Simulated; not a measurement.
## Bands by layer and vacuum level of monolayer T-PbI2

Wanted: the bands by layer, the work function or ionisation potential, and valence spectra of monolayer T-PbI2. Spin–orbit coupling is left out of the bands unless a step names it.

Calculated with an electronic-structure code; DFT, PBEsol, plane-wave PAW, scalar-relativistic; PAW set soft_1.

### Step 1. The structure

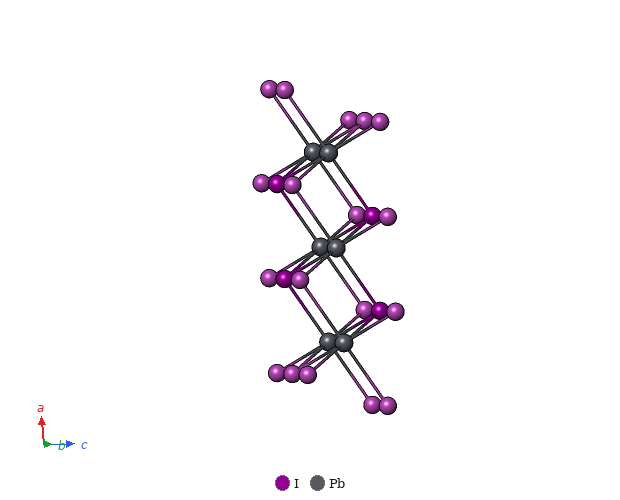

The starting structure, seen from the side, with the c axis across the page (iodine purple, lead dark grey). 2×1×1 cells are drawn. Some periodic images of atoms are drawn too.

The cell holds 3 atoms: 2 I and 1 Pb. Cell: a = 4.555 Å, b = 4.555 Å, c = 18.698 Å, α = 90.0°, β = 90.0°, γ = 120.0°. It derives from PbI2. How the cell was made: sheets cut from a layered crystal; 1 sheet; biaxial strain (%): 0. Regions: L1, 1 atom (1 I); L2, 1 atom (1 Pb); L3, 1 atom (1 I). Vacuum lies along c.

### Step 2. Relaxation

The cut or typed positions aren't at rest, and spectra shift with geometry, so the relaxation comes first. A dispersion term is on.

Input file input.yaml:

```yaml
crystal:
  lattice:
    - [4.555, 0.0, 0.0]
    - [-2.2775, 3.944745714, 0.0]
    - [0.0, 0.0, 18.69781]
  atoms:
    - { symbol: I, position: [0.333333333, 0.666666667, 0.598883506] }
    - { symbol: Pb, position: [0.0, 0.0, 0.5] }
    - { symbol: I, position: [0.666666667, 0.333333333, 0.401116494] }
kpoints:
  mp_grid: { grid: [6, 6, 1] }
scf:
  occupations: { method: fermi_dirac, width: 0.02 }
  n_extra_bands: 8
hamiltonian:
  xc: pbesol
  pseudopotentials: { kind: paw, paw: { folder: soft_1 }, xc_functional: pbe }
  dispersion: d3bj
output:
  forces: true
  write_potential: true
  volumetric_format: []
relax:
  f_tol: 0.03
  max_steps: 45
```

Started as:

```console
> dft run input.yaml --threads 4 --pin off --max-ram 11264MiB --backend cpu --events-out ev --progress --plain --runs-dir out
```

Numbers of over 12 decimals in the logs are rounded to 6 here.

Log:

```text
scf.n_extra_bands = 8 over 24 filled bands (N_el = 48.0): the run solves 32 bands
Engine: dft, aarch64-unknown-linux-gnu
Pseudopotentials: kind: paw
Pseudopotential: I, paw, valence charge 17, recommended cutoff 420 eV (normal), soft_1/I.paw
Pseudopotential: Pb, paw, valence charge 14, recommended cutoff 420 eV (normal), soft_1/Pb.paw
Functional definition: PBEsol
  exchange = pbesol_x
  correlation = pbesol_c
Crystal: 3 atoms, lattice volume = 335.968 Å³
Basis set: ecut = 420 eV, 6621 PW (Γ), exchange–correlation on 64×64×250 points (8 copies of the dense FFT grid, shifted against one another)
Bands: 32, of which v1, the nominal top of the filled ones, is band 24 counted from 1 (23 counted from 0)
Symmetry: 12 space group operations
Space group: P-3m1 (ITA 164), of the structure as read, at distance tolerance 7.0e-5 Å
k-points: 7 of 36
Non-local potential: I, projectors of the file, l = 0: 2, l = 1: 2, l = 2: 2, l = 3: 1
Non-local potential: Pb, projectors of the file, l = 0: 2, l = 1: 2, l = 2: 2, l = 3: 1
PAW form: soft (Blöchl's): semilocal exchange-correlation on the pseudo side does not see the compensation charge
PAW frozen core: I, regenerated for the run's functional, and the local potential with it (the file was generated under x = pbe(κ = 0.804, μ = 0.219515), c = pbe(β = 0.066725))
PAW frozen core: Pb, regenerated for the run's functional, and the local potential with it (the file was generated under x = pbe(κ = 0.804, μ = 0.219515), c = pbe(β = 0.066725))
PAW one-centre angular grid: I, 590 points (default); XC on 64 Gauss nodes
PAW one-centre angular grid: Pb, 590 points (default); XC on 64 Gauss nodes
Initial density: superposition of atomic densities (neutral atoms: chi_scale 0, normalization atom)
Initial wavefunctions: pseudopotential atomic-orbital guess
Functional: x = pbesol(κ = 0.804, μ = 0.123457), c = pbesol(β = 0.046)
iter 1 solved again at ethr=1.38e-3 eV; its pass at ethr=3.10e-3 eV (dr2=6.63e-1 eV) is discarded
SCF iter   1: F=—  HF=-26624.499386 eV  |F-HF|=—  |Δ(HF+E_count)|=         —  Δρ=8.40e-3  dr2=6.39e-1  ethr=1.38e-3  ⟨swp⟩=1.6  Hψ=1680  notcnv=0
preconditioner: auto → Resta (q_TF=auto, 1.973 Å⁻¹)  ε∞=1.6  [insulator: Δε(μ)=2.758 eV  Ē_g=14.078 eV  σ=0.020 eV  W_gap=1.00  n_scr=52 (ndim 8)  ℏωp=10.7 eV  f_vac=0.620  D(μ)=0.00/eV (n_scr^D=0)  ε∞_Penn≈1.6  vacuum switching on, ρ_ref=1.4e-2 e/Å³]
SCF iter   2: F=—  HF=-26624.340695 eV  |F-HF|=—  |Δ(HF+E_count)|=   1.59e-1  Δρ=3.54e-3  dr2=6.59e-2  ethr=1.33e-3  ⟨swp⟩=3.7  Hψ=394  notcnv=0
SCF iter   3: F=—  HF=-26624.330828 eV  |F-HF|=—  |Δ(HF+E_count)|=   9.87e-3  Δρ=1.86e-3  dr2=1.33e-2  ethr=1.37e-4  ⟨swp⟩=3.7  Hψ=469  notcnv=0  defer=18
SCF iter   4: F=—  HF=-26624.330325 eV  |F-HF|=—  |Δ(HF+E_count)|=   5.03e-4  Δρ=5.71e-4  dr2=7.79e-4  ethr=2.78e-5  ⟨swp⟩=3.1  Hψ=322  notcnv=0  defer=18
SCF iter   5: F=—  HF=-26624.330605 eV  |F-HF|=—  |Δ(HF+E_count)|=   2.79e-4  Δρ=1.24e-4  dr2=2.76e-5  ethr=1.62e-6  ⟨swp⟩=2.0  Hψ=257  notcnv=0  defer=18
SCF iter   6: F=-26624.330627 eV  HF=-26624.330627 eV  |F-HF|=1.43e-7  |Δ(HF+E_count)|=   2.19e-5  Δρ=1.45e-5  dr2=7.60e-7  ethr=4.69e-8  ⟨swp⟩=12.0  Hψ=1932  notcnv=0
SCF 1 converged in 6 iterations: F = -26624.330627 eV  dr2 = 7.60e-7
  greatest PAW one-centre occupation: 0.999 electrons in one spin orbital (limit 2), on the I atom at site 2 (counted from 0), in its partial waves of l = 2
relax step   1: F+E_penalty+E_count = -26624.33062671 eV  Δ(F+E_penalty+E_count) = +0.000e0 eV  max|allowed force component| = 3.371e-2 eV/Å  Δτ_max = 0.0000 Å  (6 SCF iters, dr2 threshold 2.25e-5 eV, accepted)
Initial density: handed on by an earlier stage of this run
Initial wavefunctions: those handed on with the density
iter 1 solved again at ethr=4.58e-7 eV; its pass at ethr=3.10e-3 eV (dr2=2.20e-4 eV) is discarded
SCF iter   1: F=—  HF=-26624.330959 eV  |F-HF|=—  |Δ(HF+E_count)|=         —  Δρ=1.59e-4  dr2=2.20e-4  ethr=4.58e-7  ⟨swp⟩=2.0  Hψ=736  notcnv=0  defer=20
preconditioner: auto → Resta (q_TF=auto, 1.973 Å⁻¹)  ε∞=1.6  [insulator: Δε(μ)=2.445 eV  Ē_g=14.261 eV  σ=0.020 eV  W_gap=1.00  n_scr=52 (ndim 8)  ℏωp=10.7 eV  f_vac=0.626  D(μ)=0.00/eV (n_scr^D=0)  ε∞_Penn≈1.6  vacuum switching on, ρ_ref=1.5e-2 e/Å³]
SCF iter   2: F=—  HF=-26624.330917 eV  |F-HF|=—  |Δ(HF+E_count)|=   4.20e-5  Δρ=7.20e-5  dr2=3.31e-5  ethr=4.58e-7  ⟨swp⟩=2.0  Hψ=244  notcnv=0  defer=20
SCF iter   3: F=—  HF=-26624.330926 eV  |F-HF|=—  |Δ(HF+E_count)|=   9.59e-6  Δρ=4.08e-5  dr2=4.16e-6  ethr=6.89e-8  ⟨swp⟩=2.1  Hψ=253  notcnv=0  defer=20
SCF iter   4: F=—  HF=-26624.330926 eV  |F-HF|=—  |Δ(HF+E_count)|=   1.65e-7  Δρ=7.44e-6  dr2=1.54e-7  ethr=8.66e-9  ⟨swp⟩=2.0  Hψ=265  notcnv=0  defer=20
SCF iter   5: F=-26624.330926 eV  HF=-26624.330926 eV  |F-HF|=4.22e-9  |Δ(HF+E_count)|=   4.98e-8  Δρ=1.23e-6  dr2=5.30e-9  ethr=2.08e-10  ⟨swp⟩=10.0  Hψ=1365  notcnv=0
SCF 2 converged in 5 iterations: F = -26624.330926 eV  dr2 = 5.30e-9
relax step   2: F+E_penalty+E_count = -26624.33092636 eV  Δ(F+E_penalty+E_count) = -2.997e-4 eV  max|allowed force component| = 7.362e-3 eV/Å  Δτ_max = 0.0113 Å  (5 SCF iters, accepted)
NSCF: frozen V_eff on 7 k-points
the band table was solved once a step of the walk had ended and its energy, with any forces and stress, was formed, with the checks that follow a solve (1581 applications of the Hamiltonian). They found nothing against the state; the energy, forces and stress were not computed again (output.eigenvalues in the input reference)
WARN: The output density's exchange-correlation potential varies sharply where the density is thin. Do not read a vacuum level from v_tot or v_xc, or from such a field of the output density. On a cell that repeats whose density bears no net charge and no dipole along the vacuum's axis use v_es (v_loc + v_h of the components); under efield.dipole_correction with no amplitude use v_es + v_field, which holds any externa [...]
SCF converged after 5 iterations
Free energy (F): -26624.330926 eV
Harris-Foulkes:  -26624.330926 eV  (|F-HF|=4.22e-9)
Internal energy: -26624.330926 eV  (E = F + TS)
E sigma→0 (E₀):  -26624.330926 eV
Fermi energy:    -0.909371 eV
--- Per-component energies (eV) ---
  E_band       = -1208.274463
  E_kinetic    = 610.025716
  E_local      = -23201.890749  (includes V_loc(G=0)·N_el)
  E_nonlocal   = 541.985127
  E_hartree    = 11061.979741
  E_xc         = -418.965621
  E_vxc        = -360.002795  (∫ρ·V_xc dr)
  E_paw        = -19646.934563  (= ΣΔE_a)
  E_vpaw       = -922.346496  (= ΣTr[D̂ρ^β])
  E_aug_tail   = -0.004959  (compensation charges beyond the density's cutoff)
  E_ewald      = 4429.182733
  E_disp       = -0.594793  (pairwise vdW)
  E_core_change = 0.886442  (= ΣΔE_core)
  E_smearing   = -0.000000  (= −TS)
  E_closure    = -0.000000  (closes the sum)
  Σ components = -26624.330926   (vs F -26624.330926, Δ=0.00e0)
--- Forces (eV/Å), atoms counted from 1 ---
  atom   1  I     -0.00000000    -0.00000000     0.00736175
  atom   2  Pb     0.00000000     0.00000000     0.00000000
  atom   3  I     -0.00000000     0.00000000    -0.00736175
  max |Σ_I F_I| component: 1.85e-17 eV/Å
--- Band table (eV; the first three rows and the last of 7) ---
  k-point 0: bands = [... 20 lower, -2.9976, -2.7403, -2.7403, -2.5328, 0.2912, 1.3207, 1.3207, 3.5778, ... 4 higher]
  k-point 1: bands = [... 20 lower, -3.3199, -3.1163, -2.7093, -2.1570, 0.8316, 1.4584, 1.5841, 3.9544, ... 4 higher]
  k-point 2: bands = [... 20 lower, -3.7461, -3.0245, -2.7935, -2.4866, 1.0689, 1.9340, 2.1580, 3.7297, ... 4 higher]
  k-point 6: bands = [... 20 lower, -4.4211, -3.0802, -3.0802, -2.2589, 1.8825, 1.8825, 2.4792, 4.9940, ... 4 higher]
--- Relaxed structure (2 steps of the walk, 2 accepted, 0 SCFs on fresh bases) ---
  F+E_penalty+E_count = -26624.33092636 eV   max|allowed force component| = 7.362e-3 eV/Å
  atoms:
    - { symbol: I, position: [0.333333, 0.666667, 0.598278] }
    - { symbol: Pb, position: [0.0, 0.0, 0.5] }
    - { symbol: I, position: [0.666667, 0.333333, 0.401722] }
```

Run time: 2.2 s. Hardware: 4 threads of Arm Neoverse V2, shared host; peak memory 0.6 GiB; 7.6 s of CPU time.

Step by step:

```
step  energy less that of the first step (eV)  largest force component (eV/Å)
   1                                   0.0000                          0.0337
   2                                  -0.0003                          0.0074
```

Forces are held to the 12 operations that the run works with; a distortion that breaks them can't arise in this run.

The atoms that moved most (Å):

```
atom     dx     dy      dz  length
  I3  0.000  0.000   0.011   0.011
  I1  0.000  0.000  -0.011   0.011
```

The relaxed structure:

```xyz
3
Lattice="4.5550 0.0000 0.0000 -2.2775 3.9447 0.0000 0.0000 0.0000 18.6978" Properties=species:S:1:pos:R:3
I     0.0000    2.6298   11.1865
Pb    0.0000    0.0000    9.3489
I     2.2775    1.3149    7.5113
```

This step gave:

```yaml
free_energy: -26624.3309 eV
fermi_energy: -0.9094 eV
symmetry_operations: 12
gap_on_the_k_mesh: 2.448 eV
ionisation_potential_upper_face: 6.357 eV
upper_vacuum_level_less_the_lowest_empty_level_kohn_sham_affinity: 3.909 eV
ionisation_potential_lower_face: 6.357 eV
```

(Continued in part 2 of 2.)

[Logs are printed without paths, hosts, clocks, repeated set-up lines and the standing remarks that a program may print on its own settings, such as how far it seeks lower states.]

[Hosts, paths, dates, database ids (printed as entryN), source tags and the programs' standing remarks are cut or masked in the printed files.]

[Maps of the electrostatic potential energy from the program leave out the sawtooth potential of an applied field or a dipole correction, so their vacuum need not be flat; work functions include it.]
